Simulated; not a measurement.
# ZrS2: shifting one sublattice

This session takes ZrS2 and sets out to map the energy as every S atom is pushed off its site.

Program: an electronic-structure code. Level of theory: DFT LDA, scalar-relativistic, plane waves, PAW. These are calculated values, not measurements.

## Step 1: The structure to begin with

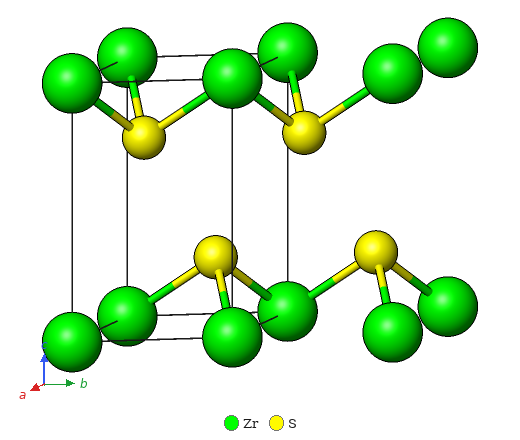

The starting structure, seen slightly off an axis (zirconium green, sulfur yellow). 1×2×1 cells are drawn. Atoms on the faces are drawn again on the opposite ones.

Structure file:

```cif
data_structure
_symmetry_space_group_name_H-M 'P 1'
_symmetry_Int_Tables_number 1
_cell_length_a 3.6300
_cell_length_b 3.6300
_cell_length_c 5.8500
_cell_angle_alpha 90.000
_cell_angle_beta 90.000
_cell_angle_gamma 120.000
_cell_volume 66.76
loop_
_atom_site_label
_atom_site_type_symbol
_atom_site_fract_x
_atom_site_fract_y
_atom_site_fract_z
_atom_site_occupancy
Zr1 Zr 0.00000 0.00000 0.00000 1
S1 S 0.33333 0.66667 0.24920 1
S2 S 0.66667 0.33333 0.75080 1
```

Source of the structure: the Crystallography Open Database.

## Step 2: Quick check of gap, pressure and forces

Contents of input.yaml:

```yaml
crystal:
  lattice:
    - [3.6299990406, 0.0, 0.0]
    - [-1.8149995203, 3.1436713848, 0.0]
    - [0.0, 0.0, 5.85]
  atoms:
    - { symbol: Zr, position: [0.0, 0.0, 0.0] }
    - { symbol: S, position: [0.3333333333, 0.6666666667, 0.2492] }
    - { symbol: S, position: [0.6666666667, 0.3333333333, 0.7508] }
basis:
  ecutwfc: 420
kpoints:
  mp_grid: { grid: [6, 6, 4] }
hamiltonian:
  xc: lda
scf:
  occupations: { method: gaussian, width: 0.1 }
output:
  forces: true
  stress: true
  eigenvalues: true
```

Launch:

```
$ dft run input.yaml --threads 1 --pin off --max-ram 2560MiB --backend cpu --events-out ev --progress --plain --runs-dir out
```

Standard output (excerpt; [...] marks lines left out):

```text
[...]
SCF converged after 6 iterations
Free energy (F): -5821.243127 eV
[...]
E sigma→0 (E₀):  -5821.243127 eV
Entropy (-TS):   -0.000000 eV (-0.000 meV/atom)
Fermi energy:    7.490190 eV
[...]
--- Forces (eV/Å), atoms counted from 1 ---
  atom   1  Zr     0.00000000     0.00000000     0.00000000
  atom   2  S      0.00000000    -0.00000000    -0.22794748
  atom   3  S      0.00000000     0.00000000     0.22794748
[...]
--- Stress (GPa, compression-positive) ---
       -2.405156       0.000000       0.000000
       -0.000000      -2.405156      -0.000000
       -0.000000      -0.000000      -2.705821
  P = ⅓ Tr σ = -2.5054 GPa (-25.054 kbar)
--- Band table (eV; the first three rows and the last of 24) ---
  k-point 0: bands = ["-41.6790", "-19.8127", "-19.6487", "-19.6487", "-5.6620", "-4.0880", "2.4924", "4.3115", "4.3115", "7.0649", "7.0649", "7.1571", "8.5966", "8.5966", "9.2869", "11.9831"]
[...]
```

Wall time 4.4 s (1 thread of AMD EPYC (Zen 3), shared host); peak memory 0.34 GiB.

The cell is taken as given, not relaxed at this level.

## Step 3: Zero of the scan

Edit input.yaml of step 2 so:

```diff
@@ -12,3 +12,3 @@
 kpoints:
-  mp_grid: { grid: [6, 6, 4] }
+  mp_grid: { grid: [12, 12, 6] }
 hamiltonian:
@@ -16,3 +16,3 @@
 scf:
-  occupations: { method: gaussian, width: 0.1 }
+  occupations: { method: cold, width: 0.1 }
 output:
```

Launch:

```
$ dft run input.yaml --threads 1 --pin off --max-ram 2560MiB --backend cpu --events-out ev --progress --plain --runs-dir out
```

Standard output (excerpt; [...] marks lines left out):

```text
Warning: RAYON_NUM_THREADS=1 ignored (pool sized by the plan → 1); use --threads N
[...]
Pseudopotentials: kind: paw
Pseudopotential: Zr, paw, valence charge 12, recommended cutoff 420 eV (normal), Zr.paw
Pseudopotential: S, paw, valence charge 6, recommended cutoff 420 eV (normal), S.paw
Functional definition: SPW92
[...]
Crystal: 3 atoms, lattice volume = 66.757 Å³
Basis set: ecut = 420 eV, 1303 PW (Γ)
Bands: 16, of which v1, the nominal top of the filled ones, is band 12 counted from 1 (11 counted from 0)
Symmetry: 12 space group operations
Space group: P-3m1 (ITA 164), of the structure as read, at distance tolerance 4.1e-5 Å
k-points: 100 of 864
[...]
SCF iter   1: F=—  HF=-5821.264785 eV  |F-HF|=—  |Δ(HF+E_count)|=         —  Δρ=6.77e-3  dr2=4.76e-2  ethr=1.77e-3  ⟨swp⟩=5.0  Hψ=8781  notcnv=0
[...]
Free energy (F): -5821.255657 eV
F+E_penalty+E_count: -5821.255658 eV  (lagrangian_ev)
[...]
E sigma→0 (E₀):  -5821.255657 eV
Fermi energy:    7.577910 eV
Step filling:    the computed levels leave a gap of 0.6754 eV = 6.8 smearing widths at the electron count; against every level under it full and every level over it empty, smearing changes F+E_penalty+E_count by -3.74e-9 meV and its σ→0 estimate by -2.20e-6 meV
[...]
--- Forces (eV/Å), atoms counted from 1 ---
  atom   1  Zr     0.00000000     0.00000000     0.00000000
  atom   2  S      0.00000000    -0.00000000    -0.21549737
  atom   3  S      0.00000000     0.00000000     0.21549737
[...]
--- Stress (GPa, compression-positive) ---
       -2.578413       0.000000       0.000000
       -0.000000      -2.578413      -0.000000
       -0.000000      -0.000000      -2.612350
  P = ⅓ Tr σ = -2.5897 GPa (-25.897 kbar)
--- Band table (eV; the first three rows and the last of 100) ---
  k-point 0: bands = ["-41.6687", "-19.8014", "-19.6403", "-19.6403", "-5.6670", "-4.0937", "2.4908", "4.3098", "4.3098", "7.0592", "7.0592", "7.1525", "8.6018", "8.6018", "9.2922", "11.9832"]
[...]
```

Run time: 12 s. Hardware: 1 thread of AMD EPYC (Zen 3), shared host; peak memory 0.39 GiB.

The reference gives a free energy of -5821.2557 eV, pressure -2.59 GPa, largest force 0.215 eV/Å and gap on the mesh 0.68 eV.

## Step 4: Next: shifting one sublattice

Every S atom is moved by x along the Cartesian unit vector (0.000, 1.000, 0.000); the cell and all other atoms stay fixed. Forces below are components along that vector, summed over the moved atoms.

## Step 5: At x = -0.100 Å

Edit input.yaml of step 3 so:

```diff
@@ -7,4 +7,4 @@
     - { symbol: Zr, position: [0.0, 0.0, 0.0] }
-    - { symbol: S, position: [0.3333333333, 0.6666666667, 0.2492] }
-    - { symbol: S, position: [0.6666666667, 0.3333333333, 0.7508] }
+    - { symbol: S, position: [0.317428363, 0.6348567261, 0.2492] }
+    - { symbol: S, position: [0.6507616964, 0.3015233927, 0.7508] }
 basis:
```

Launch:

```
$ dft run input.yaml --threads 1 --pin off --max-ram 2560MiB --backend cpu --events-out ev --progress --plain --runs-dir out
```

Standard output (excerpt; [...] marks lines left out):

```text
Warning: RAYON_NUM_THREADS=1 ignored (pool sized by the plan → 1); use --threads N
[...]
[... 4 set-up lines as earlier in the session ...]
[...]
Crystal: 3 atoms, lattice volume = 66.757 Å³
Basis set: ecut = 420 eV, 1303 PW (Γ)
Bands: 16, of which v1, the nominal top of the filled ones, is band 12 counted from 1 (11 counted from 0)
Symmetry: 2 space group operations
Space group: Cm (ITA 8), of the structure as read, at distance tolerance 4.1e-5 Å
k-points: 242 of 864 (time reversal used)
[...]
SCF iter   1: F=—  HF=-5821.248343 eV  |F-HF|=—  |Δ(HF+E_count)|=         —  Δρ=6.75e-3  dr2=4.63e-2  ethr=1.77e-3  ⟨swp⟩=5.0  Hψ=21362  notcnv=0
[...]
Free energy (F): -5821.239398 eV
F+E_penalty+E_count: -5821.239398 eV  (lagrangian_ev)
[...]
E sigma→0 (E₀):  -5821.239398 eV
Fermi energy:    7.599492 eV
Step filling:    the computed levels leave a gap of 0.7452 eV = 7.5 smearing widths at the electron count; against every level under it full and every level over it empty, smearing changes F+E_penalty+E_count by -1.58e-9 meV and its σ→0 estimate by -1.13e-7 meV
[...]
--- Forces (eV/Å), atoms counted from 1 ---
  atom   1  Zr     0.00000000    -0.34408170    -0.01634859
  atom   2  S      0.00000000     0.22166802    -0.14308764
  atom   3  S      0.00000000     0.12241529     0.15944161
[...]
--- Stress (GPa, compression-positive) ---
       -2.420178       0.000000       0.000000
        0.000000      -2.172282       0.363586
        0.000000       0.363587      -2.148007
  P = ⅓ Tr σ = -2.2468 GPa (-22.468 kbar)
--- Band table (eV; the first three rows and the last of 242) ---
  k-point 0: bands = ["-41.6444", "-19.7824", "-19.6218", "-19.6206", "-5.6666", "-4.0992", "2.4906", "4.3202", "4.3273", "6.9578", "6.9645", "7.1348", "8.7080", "8.7217", "9.3153", "11.8786"]
[...]
```

Run time: 46 s. Hardware: 1 thread of AMD EPYC (Zen 3), shared host; peak memory 0.56 GiB.

## Step 6: At x = 0.075 Å

Edit input.yaml of step 5 so:

```diff
@@ -7,4 +7,4 @@
     - { symbol: Zr, position: [0.0, 0.0, 0.0] }
-    - { symbol: S, position: [0.317428363, 0.6348567261, 0.2492] }
-    - { symbol: S, position: [0.6507616964, 0.3015233927, 0.7508] }
+    - { symbol: S, position: [0.3452620611, 0.6905241221, 0.2492] }
+    - { symbol: S, position: [0.6785953944, 0.3571907888, 0.7508] }
 basis:
```

Launch:

```
$ dft run input.yaml --threads 1 --pin off --max-ram 2560MiB --backend cpu --events-out ev --progress --plain --runs-dir out
```

Standard output (excerpt; [...] marks lines left out):

```text
[...]
SCF converged after 6 iterations
Stability not checked: this state was not tested for a lower state beside it, because cold or Methfessel-Paxton smearing, or corrected tetrahedra, fill the levels in a way that the test cannot read (fill_not_monotonic; see scf.lower_state_search)
Free energy (F): -5821.246747 eV
F+E_penalty+E_count: -5821.246747 eV  (lagrangian_ev)
[...]
E sigma→0 (E₀):  -5821.246747 eV
Fermi energy:    7.591308 eV
Step filling:    the computed levels leave a gap of 0.7154 eV = 7.2 smearing widths at the electron count; against every level under it full and every level over it empty, smearing changes F+E_penalty+E_count by -2.76e-9 meV and its σ→0 estimate by -3.83e-7 meV
[...]
--- Forces (eV/Å), atoms counted from 1 ---
  atom   1  Zr     0.00000000     0.24580809     0.00693745
  atom   2  S      0.00000000    -0.09510533    -0.18279823
  atom   3  S      0.00000000    -0.15070366     0.17585566
[...]
--- Stress (GPa, compression-positive) ---
       -2.489609       0.000000       0.000000
        0.000000      -2.350590       0.203982
        0.000000       0.203982      -2.351038
  P = ⅓ Tr σ = -2.3971 GPa (-23.971 kbar)
--- Band table (eV; the first three rows and the last of 242) ---
  k-point 0: bands = ["-41.6549", "-19.7905", "-19.6297", "-19.6291", "-5.6668", "-4.0969", "2.4907", "4.3156", "4.3196", "7.0005", "7.0044", "7.1421", "8.6631", "8.6719", "9.3049", "11.9204"]
[...]
```

It took 45 s on 1 thread of AMD EPYC (Zen 3), shared host; peak memory 0.56 GiB.

## Step 7: x = -0.050 Å

Edit input.yaml of step 6 so:

```diff
@@ -7,4 +7,4 @@
     - { symbol: Zr, position: [0.0, 0.0, 0.0] }
-    - { symbol: S, position: [0.3452620611, 0.6905241221, 0.2492] }
-    - { symbol: S, position: [0.6785953944, 0.3571907888, 0.7508] }
+    - { symbol: S, position: [0.3253808482, 0.6507616964, 0.2492] }
+    - { symbol: S, position: [0.6587141815, 0.317428363, 0.7508] }
 basis:
```

Launch:

```
$ dft run input.yaml --threads 1 --pin off --max-ram 2560MiB --backend cpu --events-out ev --progress --plain --runs-dir out
```

Standard output (excerpt; [...] marks lines left out):

```text
[...]
SCF converged after 6 iterations
Stability not checked: this state was not tested for a lower state beside it, because cold or Methfessel-Paxton smearing, or corrected tetrahedra, fill the levels in a way that the test cannot read (fill_not_monotonic; see scf.lower_state_search)
Free energy (F): -5821.251774 eV
F+E_penalty+E_count: -5821.251774 eV  (lagrangian_ev)
[...]
E sigma→0 (E₀):  -5821.251774 eV
Fermi energy:    7.584303 eV
Step filling:    the computed levels leave a gap of 0.6933 eV = 6.9 smearing widths at the electron count; against every level under it full and every level over it empty, smearing changes F+E_penalty+E_count by -2.88e-9 meV and its σ→0 estimate by -9.86e-7 meV
[...]
--- Forces (eV/Å), atoms counted from 1 ---
  atom   1  Zr     0.00000000    -0.15784207    -0.00206659
  atom   2  S      0.00000000     0.09123712    -0.19837634
  atom   3  S      0.00000000     0.06660372     0.20043897
[...]
--- Stress (GPa, compression-positive) ---
       -2.539035       0.000000       0.000000
        0.000000      -2.477385       0.090486
        0.000000       0.090486      -2.496160
  P = ⅓ Tr σ = -2.5042 GPa (-25.042 kbar)
--- Band table (eV; the first three rows and the last of 242) ---
  k-point 0: bands = ["-41.6625", "-19.7965", "-19.6355", "-19.6353", "-5.6669", "-4.0951", "2.4907", "4.3124", "4.3142", "7.0326", "7.0343", "7.1476", "8.6296", "8.6339", "9.2978", "11.9538"]
[...]
```

It took 57 s on 1 thread of AMD EPYC (Zen 3), shared host; peak memory 0.57 GiB.

(Part 1 of 2 ends here.)
